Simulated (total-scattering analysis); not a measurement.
# Rock-salt CoO on heating

512 atoms of rock-salt CoO were heated step by step at zero pressure. The method: classical molecular dynamics, Morse and Coulomb pair potential with partial charges (Pedone, Malavasi, Menziani, Cormack and Segre, J. Phys. Chem. B 110, 11780 (2006)). Each point is an average over 5.2 ps; the energy holds the mean potential energy and 3/2 kT of motion. The run at 1760 K is left out, neither a sound crystal nor a full liquid.

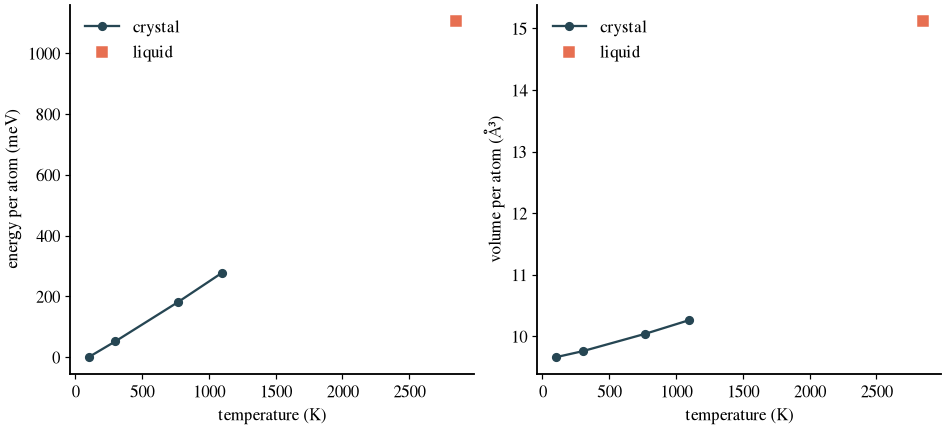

In the crystal the energy rises in a nearly straight line. Up to 770 K its slope is 3.15 k per atom (k is Boltzmann's constant). Classical mechanics gives 3 k for atoms on harmonic springs, half in motion and half in the springs: the rule of Dulong and Petit. The small difference comes from forces that aren't quite harmonic. Quantum effects, which this run leaves out, would lower it at low temperature. The volume per atom grows with it. A straight line up to 770 K means a linear expansion coefficient of 19 × 10⁻⁶ per K (a third of the relative slope of the volume). That is this potential's value, not a measured one. The crystal still holds at 1100 K, and the run at 2850 K is liquid. The melting point can't be read off from that: a small perfect crystal without a surface overheats, so it may even lie below 1100 K.

Values given without a source come from calculations.

The run (LAMMPS, dynamics of 58040 steps in all, CoO, 512 atoms) took 2 min on 1 thread of Arm Neoverse V2, shared host.
